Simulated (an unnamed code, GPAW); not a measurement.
## Spin Hamiltonian of Mn⁴⁺ on Ti in SrTiO3 from first principles

What g values does Mn⁴⁺ on Ti in SrTiO3 have, along which axes, and how far do they hang on the level of theory? The results are then compared with published measurements.

Program: the unnamed code. Level of theory: DFT, PBE+U, plane-wave PAW, PAW set soft_1, collinear spin, scalar-relativistic. Results are calculated unless marked as measured.

## (1) Set-up

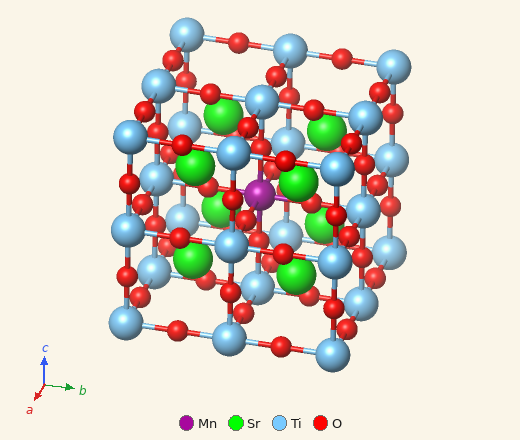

The cell as given, slightly off an axis (manganese purple, strontium green, titanium blue, oxygen red). Some periodic images of atoms are drawn too.

The cell holds 40 atoms: 1 Mn, 8 Sr, 7 Ti and 24 O. Cell: a = 7.811 Å, b = 7.811 Å, c = 7.811 Å, α = 90.0°, β = 90.0°, γ = 90.0°. It derives from SrTiO3 (Tausonite). Nearest the centre at fractional (0.000, 0.000, 0.000): Mn1 at 0.00 Å, O27 at 1.95 Å, O18 at 1.95 Å, O17 at 1.95 Å, O25 at 1.95 Å, O33 at 1.95 Å, O37 at 1.95 Å, Sr2 at 3.38 Å.

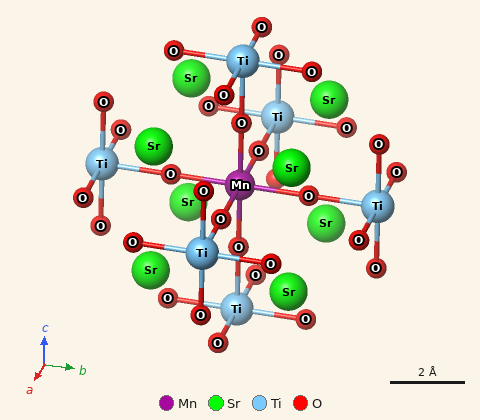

The atoms within 5 Å of the centre.

## (2) Relaxing the centre

Bond lengths round the centre set its levels, so the positions are relaxed before any magnetic property is read; the host's cell is kept.

The input, input.yaml:

```yaml
crystal:
  lattice:
    - [7.81056, 0.0, 0.0]
    - [0.0, 7.81056, 0.0]
    - [0.0, 0.0, 7.81056]
  atoms:
    - { symbol: Mn, position: [0.0, 0.0, 0.0], spin: 3.0 }
    - { symbol: Sr, position: [0.25, 0.25, 0.25] }
    - { symbol: Sr, position: [0.25, 0.25, 0.75] }
    - { symbol: Sr, position: [0.25, 0.75, 0.25] }
    - { symbol: Sr, position: [0.25, 0.75, 0.75] }
    - { symbol: Sr, position: [0.75, 0.25, 0.25] }
    - { symbol: Sr, position: [0.75, 0.25, 0.75] }
    - { symbol: Sr, position: [0.75, 0.75, 0.25] }
    - { symbol: Sr, position: [0.75, 0.75, 0.75] }
    - { symbol: Ti, position: [0.0, 0.0, 0.5] }
    - { symbol: Ti, position: [0.0, 0.5, 0.0] }
    - { symbol: Ti, position: [0.0, 0.5, 0.5] }
    - { symbol: Ti, position: [0.5, 0.0, 0.0] }
    - { symbol: Ti, position: [0.5, 0.0, 0.5] }
    - { symbol: Ti, position: [0.5, 0.5, 0.0] }
    - { symbol: Ti, position: [0.5, 0.5, 0.5] }
    - { symbol: O, position: [0.0, 0.0, 0.25] }
    - { symbol: O, position: [0.0, 0.0, 0.75] }
    - { symbol: O, position: [0.0, 0.5, 0.25] }
    - { symbol: O, position: [0.0, 0.5, 0.75] }
    - { symbol: O, position: [0.5, 0.0, 0.25] }
    - { symbol: O, position: [0.5, 0.0, 0.75] }
    - { symbol: O, position: [0.5, 0.5, 0.25] }
    - { symbol: O, position: [0.5, 0.5, 0.75] }
    - { symbol: O, position: [0.0, 0.25, 0.0] }
    - { symbol: O, position: [0.0, 0.25, 0.5] }
    - { symbol: O, position: [0.0, 0.75, 0.0] }
    - { symbol: O, position: [0.0, 0.75, 0.5] }
    - { symbol: O, position: [0.5, 0.25, 0.0] }
    - { symbol: O, position: [0.5, 0.25, 0.5] }
    - { symbol: O, position: [0.5, 0.75, 0.0] }
    - { symbol: O, position: [0.5, 0.75, 0.5] }
    - { symbol: O, position: [0.25, 0.0, 0.0] }
    - { symbol: O, position: [0.25, 0.0, 0.5] }
    - { symbol: O, position: [0.25, 0.5, 0.0] }
    - { symbol: O, position: [0.25, 0.5, 0.5] }
    - { symbol: O, position: [0.75, 0.0, 0.0] }
    - { symbol: O, position: [0.75, 0.0, 0.5] }
    - { symbol: O, position: [0.75, 0.5, 0.0] }
    - { symbol: O, position: [0.75, 0.5, 0.5] }
magnetization:
  spin_polarized: true
kpoints:
  mp_grid: { grid: [2, 2, 2] }
scf:
  lower_state_search: "off"
  occupations: { method: fermi_dirac, width: 0.01 }
hamiltonian:
  xc: pbe
  hubbard:
    sites: [{ species: Mn, l: d, u_eff: 4 }]
    projectors: ortho-atomic
  pseudopotentials: { kind: paw, paw: { folder: soft_1 } }
output:
  forces: true
relax:
  f_tol: 0.03
  max_steps: 40
```

Started as:

```console
$ dft run input.yaml --threads 8 --pin off --max-ram 17408MiB --backend cpu --events-out ev --progress --plain --runs-dir out
```

Numbers of over 12 decimals in the logs are rounded to 6 here.

The log of the run:

```text
Engine: dft, aarch64-unknown-linux-gnu
Pseudopotentials: kind: paw
Pseudopotential: Mn, paw, valence charge 15, recommended cutoff 420 eV (normal), soft_1/Mn.paw
Pseudopotential: Sr, paw, valence charge 10, recommended cutoff 420 eV (normal), soft_1/Sr.paw
Pseudopotential: Ti, paw, valence charge 12, recommended cutoff 420 eV (normal), soft_1/Ti.paw
Pseudopotential: O, paw, valence charge 6, recommended cutoff 420 eV (normal), soft_1/O.paw
Functional definition: PBE
  parameter kappa = 0.804
  parameter beta = 0.066725
  exchange = pbe_x(kappa = kappa, mu = beta*pi^2/3)
  correlation = pbe_c(beta = beta)
Crystal: 40 atoms, lattice volume = 476.482 Å³
Basis set: ecut = 420 eV, 9315 PW (Γ), exchange–correlation on 108×108×108 points (8 copies of the dense FFT grid, shifted against one another)
Bands: 203, of which v1, the nominal top of the filled ones, is band 162 counted from 1 (161 counted from 0)
Symmetry: 48 space group operations
Space group: Pm-3m (ITA 221), of the structure as read, at distance tolerance 7.8e-5 Å
Magnetic group: BNS 221.92 (UNI 1594), of the structure as read, at distance tolerance 7.8e-5 Å
k-points: 4 of 8
Non-local potential: Mn, projectors of the file, l = 0: 3, l = 1: 2, l = 2: 3, l = 3: 1
Non-local potential: Sr, projectors of the file, l = 0: 3, l = 1: 2, l = 2: 2
Non-local potential: Ti, projectors of the file, l = 0: 3, l = 1: 2, l = 2: 3, l = 3: 1
Non-local potential: O, projectors of the file, l = 0: 2, l = 1: 2, l = 2: 1
PAW form: soft (Blöchl's): semilocal exchange-correlation on the pseudo side does not see the compensation charge
[...]
atom  37  O      0.00004220     0.00000000     0.00000000
  atom  38  O     -0.00057249    -0.00000000    -0.00000000
  atom  39  O     -0.00057249    -0.00000000     0.00000000
  atom  40  O     -0.00065188    -0.00000000    -0.00000000
  max |Σ_I F_I| component: 6.51e-18 eV/Å
Occupation matrices written to <dir>
--- Relaxed structure (4 steps of the walk, 4 accepted, 0 SCFs on fresh bases) ---
  F+E_penalty+E_count = -63428.07355798 eV   max|allowed force component| = 6.519e-4 eV/Å
  atoms:
    - { symbol: Mn, position: [0, 0, 0] }
    - { symbol: Sr, position: [0.248705, 0.248705, 0.248705] }
    - { symbol: Sr, position: [0.248705, 0.248705, 0.751295] }
    - { symbol: Sr, position: [0.248705, 0.751295, 0.248705] }
    - { symbol: Sr, position: [0.248705, 0.751295, 0.751295] }
    - { symbol: Sr, position: [0.751295, 0.248705, 0.248705] }
    - { symbol: Sr, position: [0.751295, 0.248705, 0.751295] }
    - { symbol: Sr, position: [0.751295, 0.751295, 0.248705] }
    - { symbol: Sr, position: [0.751295, 0.751295, 0.751295] }
    - { symbol: Ti, position: [0, 0, 0.5] }
    - { symbol: Ti, position: [0, 0.5, 0] }
    - { symbol: Ti, position: [0, 0.5, 0.5] }
    - { symbol: Ti, position: [0.5, 0, 0] }
    - { symbol: Ti, position: [0.5, 0, 0.5] }
    - { symbol: Ti, position: [0.5, 0.5, 0] }
    - { symbol: Ti, position: [0.5, 0.5, 0.5] }
    - { symbol: O, position: [0, 0, 0.246479] }
    - { symbol: O, position: [0, 0, 0.753521] }
    - { symbol: O, position: [0, 0.5, 0.249514] }
    - { symbol: O, position: [0, 0.5, 0.750486] }
    - { symbol: O, position: [0.5, 0, 0.249514] }
    - { symbol: O, position: [0.5, 0, 0.750486] }
    - { symbol: O, position: [0.5, 0.5, 0.249666] }
    - { symbol: O, position: [0.5, 0.5, 0.750334] }
[...]
- { symbol: O, position: [0.753521, 0, 0] }
    - { symbol: O, position: [0.750486, 0, 0.5] }
    - { symbol: O, position: [0.750486, 0.5, 0] }
    - { symbol: O, position: [0.750334, 0.5, 0.5] }
[key lines of the parts left out:]
SCF converged after 7 iterations
Magnetization: 3.0000 μB (163.0000 up, 160.0000 down)
Free energy (F): -63428.073558 eV
Fermi energy:    10.515488 eV
```

The job ended after 40 s (8 threads of Arm Neoverse V1, shared host; peak memory 3.2 GiB; 5 min of CPU time).

Relaxation path:

| step | energy less that of the first step (eV) | largest force component (eV/Å) |
| --- | --- | --- |
| 1 | 0.0000 | 0.7500 |
| 2 | -0.0427 | 0.4050 |
| 3 | -0.0658 | 0.1027 |
| 4 | -0.0677 | 0.0007 |

Forces are held to the 48 operations that the run works with; a distortion that breaks them can't arise in this run.

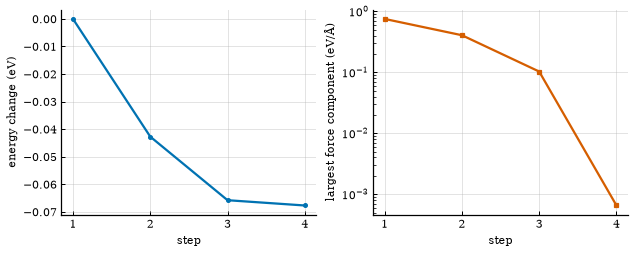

Energy and largest force along the relaxation.

The atoms that moved most (Å):

| atom | dx | dy | dz | length |
| --- | --- | --- | --- | --- |
| O25 | 0.000 | -0.028 | 0.000 | 0.028 |
| O17 | 0.000 | 0.000 | -0.028 | 0.028 |
| O33 | -0.028 | 0.000 | 0.000 | 0.028 |
| O18 | 0.000 | 0.000 | 0.028 | 0.028 |
| O37 | 0.028 | 0.000 | 0.000 | 0.028 |
| O27 | 0.000 | 0.028 | 0.000 | 0.028 |
| Sr9 | 0.010 | 0.010 | 0.010 | 0.018 |
| Sr7 | 0.010 | -0.010 | 0.010 | 0.018 |

The relaxation ends 1.7 meV an atom lower, with a largest force component of 6.5e-4 eV/Å.

## (3) Ground state and spin-orbit pass

One collinear run gives the spin density; a second pass then couples the two spin channels by spin-orbit coupling for several directions of the moment, which gives orbital moments and direction energies. U = 4 eV on Mn (orthogonalised atomic projectors) is meant to offset the tendency of semilocal functionals to spread the spin.

The input, input.yaml:

```yaml
crystal:
  lattice:
    - [7.81056, 0.0, 0.0]
    - [0.0, 7.81056, 0.0]
    - [0.0, 0.0, 7.81056]
  atoms:
    - { symbol: Mn, position: [0.0, 0.0, 0.0], spin: 2.64 }
    - { symbol: Sr, position: [0.2487049477, 0.2487049477, 0.2487049477] }
    - { symbol: Sr, position: [0.2487049477, 0.2487049477, 0.7512950523] }
    - { symbol: Sr, position: [0.2487049477, 0.7512950523, 0.2487049477] }
    - { symbol: Sr, position: [0.2487049477, 0.7512950523, 0.7512950523] }
    - { symbol: Sr, position: [0.7512950523, 0.2487049477, 0.2487049477] }
    - { symbol: Sr, position: [0.7512950523, 0.2487049477, 0.7512950523] }
    - { symbol: Sr, position: [0.7512950523, 0.7512950523, 0.2487049477] }
    - { symbol: Sr, position: [0.7512950523, 0.7512950523, 0.7512950523] }
    - { symbol: Ti, position: [0.0, 0.0, 0.5] }
    - { symbol: Ti, position: [0.0, 0.5, 0.0] }
    - { symbol: Ti, position: [0.0, 0.5, 0.5] }
    - { symbol: Ti, position: [0.5, 0.0, 0.0] }
    - { symbol: Ti, position: [0.5, 0.0, 0.5] }
    - { symbol: Ti, position: [0.5, 0.5, 0.0] }
    - { symbol: Ti, position: [0.5, 0.5, 0.5] }
    - { symbol: O, position: [0.0, 0.0, 0.246478822] }
    - { symbol: O, position: [0.0, 0.0, 0.753521178] }
    - { symbol: O, position: [0.0, 0.5, 0.24951426] }
    - { symbol: O, position: [0.0, 0.5, 0.75048574] }
    - { symbol: O, position: [0.5, 0.0, 0.24951426] }
    - { symbol: O, position: [0.5, 0.0, 0.75048574] }
    - { symbol: O, position: [0.5, 0.5, 0.2496657821] }
    - { symbol: O, position: [0.5, 0.5, 0.7503342179] }
    - { symbol: O, position: [0.0, 0.246478822, 0.0] }
    - { symbol: O, position: [0.0, 0.24951426, 0.5] }
    - { symbol: O, position: [0.0, 0.753521178, 0.0] }
    - { symbol: O, position: [0.0, 0.75048574, 0.5] }
    - { symbol: O, position: [0.5, 0.24951426, 0.0] }
    - { symbol: O, position: [0.5, 0.2496657821, 0.5] }
    - { symbol: O, position: [0.5, 0.75048574, 0.0] }
    - { symbol: O, position: [0.5, 0.7503342179, 0.5] }
    - { symbol: O, position: [0.246478822, 0.0, 0.0] }
    - { symbol: O, position: [0.24951426, 0.0, 0.5] }
    - { symbol: O, position: [0.24951426, 0.5, 0.0] }
    - { symbol: O, position: [0.2496657821, 0.5, 0.5] }
    - { symbol: O, position: [0.753521178, 0.0, 0.0] }
    - { symbol: O, position: [0.75048574, 0.0, 0.5] }
    - { symbol: O, position: [0.75048574, 0.5, 0.0] }
    - { symbol: O, position: [0.7503342179, 0.5, 0.5] }
magnetization:
  spin_polarized: true
kpoints:
  mp_grid: { grid: [2, 2, 2] }
scf:
  lower_state_search: "off"
  occupations: { method: fermi_dirac, width: 0.01 }
hamiltonian:
  xc: pbe
  hubbard:
    sites: [{ species: Mn, l: d, u_eff: 4 }]
    projectors: ortho-atomic
  pseudopotentials: { kind: paw, paw: { folder: soft_1 } }
output:
  forces: true
  eigenstates:
    nscf_kmesh: { grid: [2, 2, 2] }
    top_band: c172
    magnetocrystalline_anisotropy:
      directions: [[1, 0, 0], [0, 1, 0], [0, 0, 1], [1, 1, 0], [1, 0, 1], [0, 1, 1]]
# [... lines on directions and stored grids left out ...]
```

The log of the run:

```text
[...]
Crystal: 40 atoms, lattice volume = 476.482 Å³
Basis set: ecut = 420 eV, 9315 PW (Γ), exchange–correlation on 108×108×108 points (8 copies of the dense FFT grid, shifted against one another)
Bands: 203, of which v1, the nominal top of the filled ones, is band 162 counted from 1 (161 counted from 0)
Symmetry: 48 space group operations
[...]
k-points: 4 of 8
[...]
Starting moments: Σ|m| = 2.64 μB on 1 of 40 sites
[...]
SCF iter   1: F=—  HF=-63428.699155 eV  |F-HF|=—  |Δ(HF+E_count)|=         —  Δρ=3.72e-2 (↑3.72e-2 ↓2.61e-2)  dr2=1.65e1  dr2_m=6.52e-1  M=3.000 μB ∫|m|=3.687 μB  β_m=1.00  ethr=3.10e-3  ⟨swp⟩=7.0  Hψ=6896  notcnv=0  defer=72
[...]
SCF iter  15: F=—  HF=-63428.072979 eV  |F-HF|=—  |Δ(HF+E_count)|=   3.89e-4  Δρ=4.19e-4 (↑4.19e-4 ↓1.02e-4)  dr2=6.52e-4  dr2_m=2.80e-4  M=3.000 μB ∫|m|=3.569 μB  β_m=0.30  ethr=1.03e-8  ⟨swp⟩=2.2  Hψ=2635  notcnv=0  defer=278
[...]
spin-set hold released at iteration 15 (site moments' squared step at or under half its running peak, from the soft ceiling on): the magnetisation degrees of freedom join the quasi-Newton model from the next iteration; the mixer history was flushed
SCF iter  16: F=—  HF=-63428.073110 eV  |F-HF|=—  |Δ(HF+E_count)|=   1.32e-4  Δρ=2.18e-4 (↑2.04e-4 ↓2.18e-4)  dr2=9.26e-6  dr2_m=1.92e-4  M=3.000 μB ∫|m|=3.565 μB  β_m=0.43  ethr=1.03e-8  ⟨swp⟩=3.0  Hψ=2867  notcnv=0  defer=278
[...]
SCF iter  22: F=-63428.073558 eV  HF=-63428.073558 eV  |F-HF|=3.91e-8  |Δ(HF+E_count)|=   4.44e-8  Δρ=1.51e-6 (↑1.47e-6 ↓1.51e-6)  dr2=4.39e-8  dr2_m=6.43e-10  M=3.000 μB ∫|m|=3.539 μB  ethr=3.10e-11  ⟨swp⟩=19.8  Hψ=15275  notcnv=0
SCF 1 converged in 22 iterations: F = -63428.073558 eV  dr2 = 4.39e-8
[...]
NSCF: frozen V_eff on 4 k-points
Magnetocrystalline anisotropy: 0 of 4 k-points coupled
Magnetocrystalline anisotropy: 4 of 4 k-points coupled
WARN: output.eigenstates.magnetocrystalline_anisotropy: its error can be most of it. The directions' energies differ by 1.22e-8 eV, and taking the induced magnetisation to first order in the spin–orbit coupling leaves an estimated error of 5.23e-8 eV. Compare self-consistent runs with magnetization.spin_orbit
SCF converged after 22 iterations
Magnetization: 3.0000 μB (163.0000 up, 160.0000 down)
Absolute magnetization: 3.5724 μB (∫|ρ↑−ρ↓|, with the PAW one-centre terms)
[...]
Per-site moments (μB) at R_I (Å): [(2.635505, 0.794119), (0.00106741, 1.133220), (0.00106741, 1.133220), (0.00106741, 1.133220), (0.00106741, 1.133220), (0.00106741, 1.133220), (0.00106741, 1.133220), (0.00106741, 1.133220), (0.00106741, 1.133220), (-0.00181169, 0.803899), (-0.00181169, 0.803899), (0.00316611, 0.804387), (-0.00181169, 0.803899), (0.00316611, 0.804387), (0.00316611, 0.804387), (-3.456259616442147e-5,  [...]
Free energy (F): -63428.073558 eV
[...]
Internal energy: -63428.073558 eV  (E = F + TS)
E sigma→0 (E₀):  -63428.073558 eV
Fermi energy:    10.515414 eV
[...]
--- Forces (eV/Å), atoms counted from 1 ---
  atom   1  Mn    -0.00000000     0.00000000     0.00000000
  atom   2  Sr    -0.00057058    -0.00057058    -0.00057058
  atom   3  Sr    -0.00057058    -0.00057058     0.00057058
  atom   4  Sr    -0.00057058     0.00057058    -0.00057058
  atom   5  Sr    -0.00057058     0.00057058     0.00057058
  atom   6  Sr     0.00057058    -0.00057058    -0.00057058
  atom   7  Sr     0.00057058    -0.00057058     0.00057058
  atom   8  Sr     0.00057058     0.00057058    -0.00057058
  atom   9  Sr     0.00057058     0.00057058     0.00057058
  atom  10  Ti     0.00000000    -0.00000000     0.00000000
  atom  11  Ti    -0.00000000    -0.00000000     0.00000000
  atom  12  Ti    -0.00000000     0.00000000     0.00000000
  atom  13  Ti    -0.00000000     0.00000000     0.00000000
  atom  14  Ti     0.00000000     0.00000000    -0.00000000
  atom  15  Ti     0.00000000     0.00000000     0.00000000
  atom  16  Ti     0.00000000     0.00000000     0.00000000
  atom  17  O     -0.00000000    -0.00000000    -0.00003237
  atom  18  O     -0.00000000    -0.00000000     0.00003237
  atom  19  O     -0.00000000    -0.00000000     0.00055468
  atom  20  O     -0.00000000    -0.00000000    -0.00055468
  atom  21  O     -0.00000000     0.00000000     0.00055468
  atom  22  O     -0.00000000     0.00000000    -0.00055468
  atom  23  O      0.00000000    -0.00000000     0.00069777
  atom  24  O      0.00000000    -0.00000000    -0.00069777
[...]
atom  33  O     -0.00003237    -0.00000000    -0.00000000
  atom  34  O      0.00055468    -0.00000000     0.00000000
  atom  35  O      0.00055468    -0.00000000     0.00000000
  atom  36  O      0.00069777    -0.00000000     0.00000000
  atom  37  O      0.00003237     0.00000000     0.00000000
  atom  38  O     -0.00055468    -0.00000000     0.00000000
  atom  39  O     -0.00055468    -0.00000000     0.00000000
  atom  40  O     -0.00069777     0.00000000    -0.00000000
  max |Σ_I F_I| component: 1.73e-17 eV/Å
--- Band table (eV; the first three rows and the last of 8) ---
[...]
Occupation matrices written to <dir>
```

Run time: 2.1 min. Hardware: 8 threads; peak memory 5.6 GiB.

The cell carries 3.00 μB, S = 3/2. Mn (atom 1) has 6 O at 1.93 Å round it and 2.64 μB in its sphere.

The spin-orbit pass, by direction of the magnetisation (its table summed over the atoms):

| direction | energy (meV) | orbital moment (μB) | on atom 1 (μB) |
| --- | --- | --- | --- |
| [1 0 0] | 0.0000 | -0.0137 | -0.0187 |
| [0 1 0] | 0.0000 | -0.0137 | -0.0187 |
| [0 0 1] | 0.0000 | -0.0137 | -0.0187 |
| [1 1 0] | 0.0000 | -0.0137 | -0.0187 |
| [1 0 1] | 0.0000 | -0.0137 | -0.0187 |
| [0 1 1] | 0.0000 | -0.0137 | -0.0187 |

With g(n) = 2.0023 + L(n)/S, L and S summed over the cell's ions (S = 3/2), fitted to a symmetric tensor and averaged over the point group, the principal values are:

g = 1.9932, isotropic.

The direction energies, fitted to a tensor and divided by S(S − 1/2), give D = 0.

The cell carries a net spin moment of 3.00 μB and an absolute one of 3.57 μB.

(Part 1 of 2 ends here.)

[Logs are printed without paths, hosts, clocks, repeated set-up lines and the standing remarks that a program may print on its own settings, such as how far it seeks lower states.]

[Hosts, paths, dates, database ids (printed as entryN), source tags and the programs' standing remarks are cut or masked in the printed files.]
